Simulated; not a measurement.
# Vibrational spectrum of crystalline LaRh₃B₂

LaRh₃B₂ (space group P6/mmm, No. 191), with a = 5.414 Å and c = 3.091 Å. Frequencies computed with LDA by density-functional perturbation theory on 2 × 2 × 4 wavevectors (a plane-wave cutoff of 420 eV and 10 × 10 × 12 k-points), at the computed lattice constants. The density of states is smoothed a little.

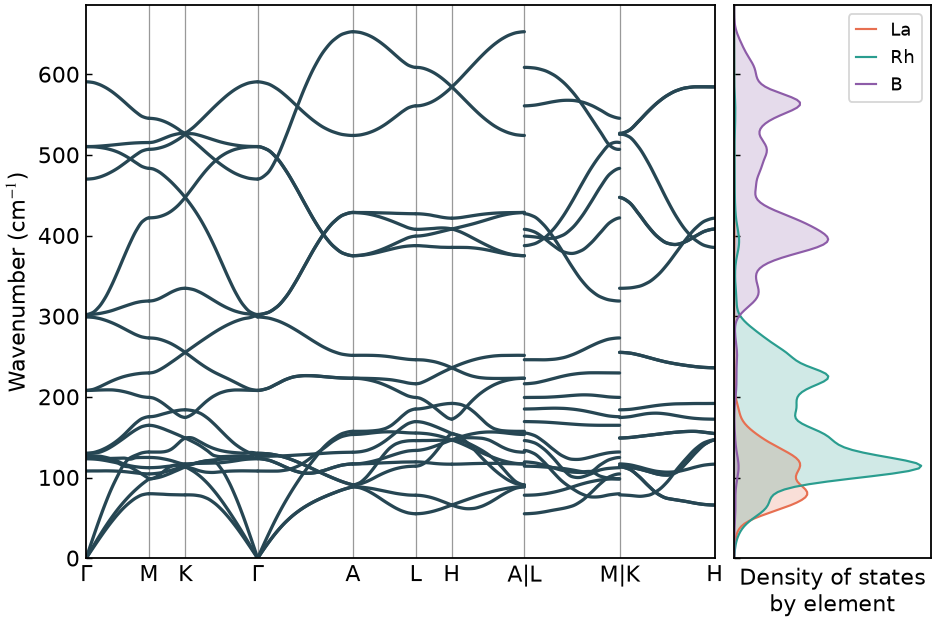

## Exercises

1. What is the highest frequency on the path, in cm⁻¹ and in meV?
2. How many atoms does the primitive cell hold, judging by the number of branches?
3. Which of the acoustic branches coincide along a line from Γ?
4. What do the slopes of the acoustic branches at Γ tell?

## Answers

1. 653 cm⁻¹, which is 80.9 meV.
2. Six: there are 18 branches, three for each atom.
3. Along Γ–A, for example, the two lowest branches coincide: they are the transverse acoustic pair, which reaches 88.6 cm⁻¹ at A.
4. Next to Γ, towards M, the slopes of the three acoustic branches are 3.3, 3.7 and 6.5 km/s; these are the speeds of sound in that direction.

In the lowest 30 % of the frequency range Rh has 66 % of the density of states, in the highest quarter B has 98 %.

Cost of the run (DFPT phonons, LDA, LaB2Rh3, 6 atoms, k-mesh 10×10×12, cutoff 420 eV, q-mesh 2×2×4): 11 s of wall time on 1 × NVIDIA GB200 with 16 threads of Arm Neoverse V2, shared host.
